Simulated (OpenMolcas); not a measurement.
Multiconfigurational calculation, with input and output: Ti²⁺

- system: Ti²⁺.
- method: state-averaged SS-CASPT2, IPEA shift 0.25, imaginary shift 0.1 hartree, active space 2 electrons in the shells 3d 4s, basis ANO-RCC-VTZP, DKH2 scalar Hamiltonian, spin-orbit coupling by RASSI with atomic mean-field integrals (OpenMolcas)

## Input file
```
&GATEWAY
Coord
1

Ti 0.0 0.0 0.0
Basis=ANO-RCC-VTZP
Group=XYZ
NoMove
AngMom=0.0 0.0 0.0
AMFI
&SEWARD
&RASSCF
FileOrb=start.orb
Symmetry=1
Spin=3
nActEl=2 0 0
Inactive=3 6
Ras2=6 0
CIRoot=15 15 1
SDav=15
CIMx=300
Iter=120 100
PrWF=0.3
OrbListing=Nothing
MaxOrb=0
Atom
>>> COPY $Project.JobIph JOB001
&RASSCF
FileOrb=start.orb
Symmetry=1
Spin=1
nActEl=2 0 0
Inactive=3 6
Ras2=6 0
CIRoot=21 21 1
SDav=21
CIMx=300
Iter=120 100
PrWF=0.3
OrbListing=Nothing
MaxOrb=0
Atom
CIOnly
>>> COPY $Project.JobIph JOB002
&RASSI
NrOfJobIphs=2 15 20
1 2 3 4 5 6 7 8 9 10 11 12 13 14 15
1 2 3 4 5 6 7 8 9 10 11 12 13 14 15 16 17 18 19 20
IphNames
JOB001
JOB002
EJob
SpinOrbit
DIPRint=1.0
SOCoupling=1000.0
Subsets=2
MEES
Property=10
'ANGMOM' 1 'ANGMOM' 2 'ANGMOM' 3 'MLTPL  1' 1 'MLTPL  1' 2 'MLTPL  1' 3
'AMFI' 1 'AMFI' 2 'AMFI' 3 'MLTPL  2' 6
SOProperty=3
'ANGMOM' 1 'ANGMOM' 2 'ANGMOM' 3
>>> COPY JOB001 $Project.JobIph
&CASPT2
Multistate=15 1 2 3 4 5 6 7 8 9 10 11 12 13 14 15
Frozen=3 6
IPEA=0.25
Imaginary=0.1
MaxIter=60
WThr=0.0 0.3 0.05
PrWF=0.5
NoMix
>>> COPY JOB002 $Project.JobIph
&CASPT2
Multistate=20 1 2 3 4 5 6 7 8 9 10 11 12 13 14 15 16 17 18 19 20
Frozen=3 6
IPEA=0.25
Imaginary=0.1
MaxIter=60
WThr=0.0 0.3 0.05
PrWF=0.5
NoMix
```

The file start.orb holds starting orbitals from an earlier step. A driver script formed the levels outside the program, from RASSI's spin-orbit matrix and the CASPT2 energies (for multi-state variants, the effective Hamiltonian), averaged over the components of each term or state. The log and the time are those of the CASPT2 step.

Hardware: 1 thread of Intel Xeon (Sapphire Rapids), 288 GiB of memory available, shared host.

Run as:
```bash
OMP_NUM_THREADS=1 MOLCAS_MEM=1689 MOLCAS_PROJECT=a pymolcas a.inp > a.log  # once for each step of the input, in one work folder
```

## The program's output (extracts)
```
--- CASPT2 ---
Orbital specifications:
      -----------------------

      Symmetry species                           1   2
                                                ag  au
      Frozen orbitals                            3   6
      Inactive orbitals                          0   0
      Active orbitals                            6   0
      Secondary orbitals                        21  23
      Deleted orbitals                           0   0
      Number of basis functions                 30  29
Type of calculation                        MS-CASPT2
      Fock operator                              state-specific
      IPEA shift                                 0.25
      Real shift                                 0.00
      Imaginary shift                            0.10
      The input orbitals will be transformed to quasi-canonical
Reference energy:        -852.0572944171
      E2 (Non-variational):      -0.0062591481
      Shift correction:          -0.0000159555
      E2 (Variational):          -0.0062751036
      Total energy:            -852.0635695207
      Residual norm:              0.0000002360
      Reference weight:           0.99780
      Contributions to the CASPT2 correlation energy
      Active & Virtual Only:         -0.0062591481
      One Inactive Excited:           0.0000000000
      Two Inactive Excited:           0.0000000000
Reference energy:        -852.0572944171
      E2 (Non-variational):      -0.0061387692
      Shift correction:          -0.0000140224
      E2 (Variational):          -0.0061527916
      Total energy:            -852.0634472087
      Residual norm:              0.0000001533
      Reference weight:           0.99793
      Contributions to the CASPT2 correlation energy
      Active & Virtual Only:         -0.0061387692
      One Inactive Excited:           0.0000000000
      Two Inactive Excited:           0.0000000000
::    CASPT2 Root  1     Total energy:   -852.06356952
::    CASPT2 Root  2     Total energy:   -852.06344721
::    CASPT2 Root  3     Total energy:   -852.06355016
::    CASPT2 Root  4     Total energy:   -852.06332149
::    CASPT2 Root  5     Total energy:   -852.06343816
::    CASPT2 Root  6     Total energy:   -852.06327309
::    CASPT2 Root  7     Total energy:   -852.06333135
::    CASPT2 Root  8     Total energy:   -852.00916627
::    CASPT2 Root  9     Total energy:   -852.00916627
::    CASPT2 Root 10     Total energy:   -852.00916625
::    CASPT2 Root 11     Total energy:   -851.89004767
::    CASPT2 Root 12     Total energy:   -851.88999976
::    CASPT2 Root 13     Total energy:   -851.89005057
::    CASPT2 Root 14     Total energy:   -851.89004798
::    CASPT2 Root 15     Total energy:   -851.89004894
::    MS-CASPT2 Root  1     Total energy:   -852.06357674
::    MS-CASPT2 Root  2     Total energy:   -852.06354975
::    MS-CASPT2 Root  3     Total energy:   -852.06344758
::    MS-CASPT2 Root  4     Total energy:   -852.06343806
::    MS-CASPT2 Root  5     Total energy:   -852.06333406
::    MS-CASPT2 Root  6     Total energy:   -852.06331393
::    MS-CASPT2 Root  7     Total energy:   -852.06327106
::    MS-CASPT2 Root  8     Total energy:   -852.00916625
::    MS-CASPT2 Root  9     Total energy:   -852.00916623
::    MS-CASPT2 Root 10     Total energy:   -852.00916615
::    MS-CASPT2 Root 11     Total energy:   -851.89005060
::    MS-CASPT2 Root 12     Total energy:   -851.89004896
::    MS-CASPT2 Root 13     Total energy:   -851.89004803
::    MS-CASPT2 Root 14     Total energy:   -851.89004754
::    MS-CASPT2 Root 15     Total energy:   -851.88999975
--- CASPT2 ---
Orbital specifications:
      -----------------------

      Symmetry species                           1   2
                                                ag  au
      Frozen orbitals                            3   6
      Inactive orbitals                          0   0
      Active orbitals                            6   0
      Secondary orbitals                        21  23
      Deleted orbitals                           0   0
      Number of basis functions                 30  29
Type of calculation                        MS-CASPT2
      Fock operator                              state-specific
      IPEA shift                                 0.25
      Real shift                                 0.00
      Imaginary shift                            0.10
      The input orbitals will be transformed to quasi-canonical
Reference energy:        -852.0064491046
      E2 (Non-variational):      -0.0158431167
      Shift correction:          -0.0001098442
      E2 (Variational):          -0.0159529609
      Total energy:            -852.0224020654
      Residual norm:              0.0000001417
      Reference weight:           0.99237
      Contributions to the CASPT2 correlation energy
      Active & Virtual Only:         -0.0158431167
      One Inactive Excited:           0.0000000000
      Two Inactive Excited:           0.0000000000
Reference energy:        -852.0064491046
      E2 (Non-variational):      -0.0158415610
      Shift correction:          -0.0001094950
      E2 (Variational):          -0.0159510560
      Total energy:            -852.0224001605
      Residual norm:              0.0000001348
      Reference weight:           0.99238
      Contributions to the CASPT2 correlation energy
      Active & Virtual Only:         -0.0158415610
      One Inactive Excited:           0.0000000000
      Two Inactive Excited:           0.0000000000
::    CASPT2 Root  1     Total energy:   -852.02240207
::    CASPT2 Root  2     Total energy:   -852.02240016
::    CASPT2 Root  3     Total energy:   -852.02240247
::    CASPT2 Root  4     Total energy:   -852.02240684
::    CASPT2 Root  5     Total energy:   -852.02240207
::    CASPT2 Root  6     Total energy:   -851.99084117
::    CASPT2 Root  7     Total energy:   -851.99126890
::    CASPT2 Root  8     Total energy:   -851.99124625
::    CASPT2 Root  9     Total energy:   -851.99121201
::    CASPT2 Root 10     Total energy:   -851.99102793
::    CASPT2 Root 11     Total energy:   -851.99113016
::    CASPT2 Root 12     Total energy:   -851.99133724
::    CASPT2 Root 13     Total energy:   -851.99138451
::    CASPT2 Root 14     Total energy:   -851.99101413
::    CASPT2 Root 15     Total energy:   -851.91463290
::    CASPT2 Root 16     Total energy:   -851.87652465
::    CASPT2 Root 17     Total energy:   -851.87652867
::    CASPT2 Root 18     Total energy:   -851.87652603
::    CASPT2 Root 19     Total energy:   -851.87653046
::    CASPT2 Root 20     Total energy:   -851.87652806
::    MS-CASPT2 Root  1     Total energy:   -852.02246065
::    MS-CASPT2 Root  2     Total energy:   -852.02245520
::    MS-CASPT2 Root  3     Total energy:   -852.02245242
::    MS-CASPT2 Root  4     Total energy:   -852.02245221
::    MS-CASPT2 Root  5     Total energy:   -852.02245007
::    MS-CASPT2 Root  6     Total energy:   -851.99143022
::    MS-CASPT2 Root  7     Total energy:   -851.99137471
::    MS-CASPT2 Root  8     Total energy:   -851.99132390
::    MS-CASPT2 Root  9     Total energy:   -851.99127494
::    MS-CASPT2 Root 10     Total energy:   -851.99115744
```

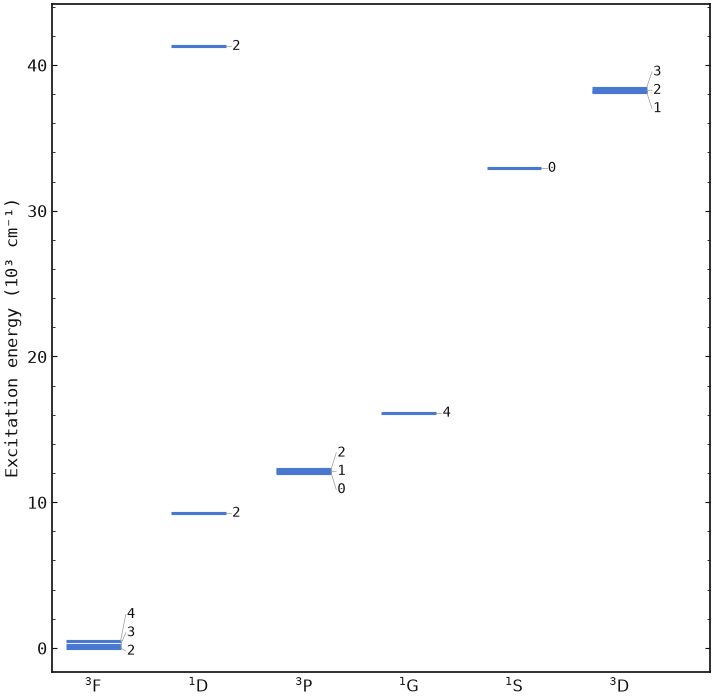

**Figure 1.** Level diagram of Ti III (Ti²⁺). The lowest level is 3d² ³F₂. The first excited level, 3d² ³F₃, lies at 198 cm⁻¹. The ground term spreads over 455 cm⁻¹ in the order J = 2, 3, 4, a normal multiplet. All levels drawn have even parity, so no electric dipole line joins them. The leading LS term holds 100 % of a level on average. The ground level has g = 0.666. Spin-orbit coupling puts the ground level 262 cm⁻¹ below the lowest spin-free term.

| Configuration | Level | E (cm⁻¹) |
| --- | --- | --- |
| 3d² | ³F₂ | 0 |
| 3d² | ³F₃ | 198 |
| 3d² | ³F₄ | 455 |
| 3d² | ¹D₂ | 9,257 |
| 3d² | ³P₀ | 12,040 |
| 3d² | ³P₁ | 12,100 |
| 3d² | ³P₂ | 12,250 |
| 3d² | ¹G₄ | 16,120 |
| 3d² | ¹S₀ | 32,920 |
| 3d 4s | ³D₁ | 38,120 |
| 3d 4s | ³D₂ | 38,240 |
| 3d 4s | ³D₃ | 38,440 |
| 3d 4s | ¹D₂ | 41,290 |

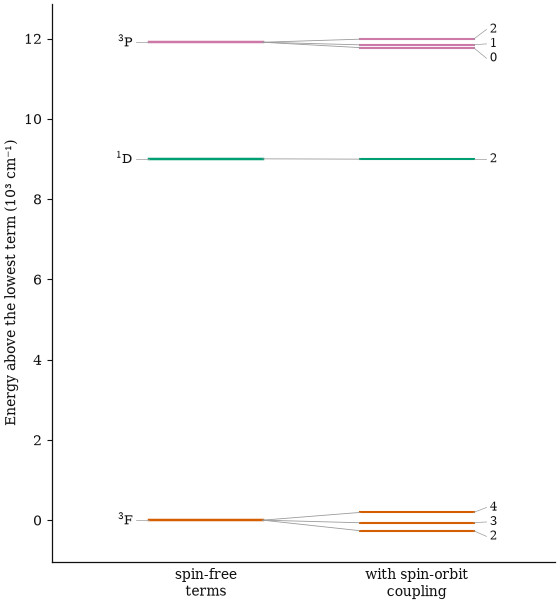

**Figure 2.** Terms of Ti²⁺ without and with spin-orbit coupling; numbers at the right are J. ³F (at 0) splits over 455 cm⁻¹ into J = 2, 3, 4 from the bottom up (normal); ¹D (at 9,000 cm⁻¹) gives the one level J = 2; ³P (at 11,900 cm⁻¹) splits over 210 cm⁻¹ into J = 0, 1, 2 from the bottom up (normal). The ground level lies 262 cm⁻¹ below the lowest term.

## Results in brief

- outcome: converged
- lowest level: 3d² ³F₂
- first excited level: 3d² ³F₃, 198 cm⁻¹ (measured: 185)
- energy of the lowest spin-free term: −852.06342 hartree
- energy of the lowest spin-orbit level: −852.06461 hartree
- CASPT2 correlation energy: −0.0061 hartree
- largest spread among components of a term: 119.2 cm⁻¹
- lowest reference weight: 0.960
- wall time: 5 s

## Notes

The components of ¹G, which symmetry makes degenerate, are split by 119 cm⁻¹ in CASPT2, and those of 1 more by over 50 cm⁻¹. This is an artefact; the levels of such states rest on averages and are uncertain by about as much. The run is of multi-state type; this report uses its single-state energies. Limits: single d shell misplaces d against s configurations; only configurations of the active space are included.
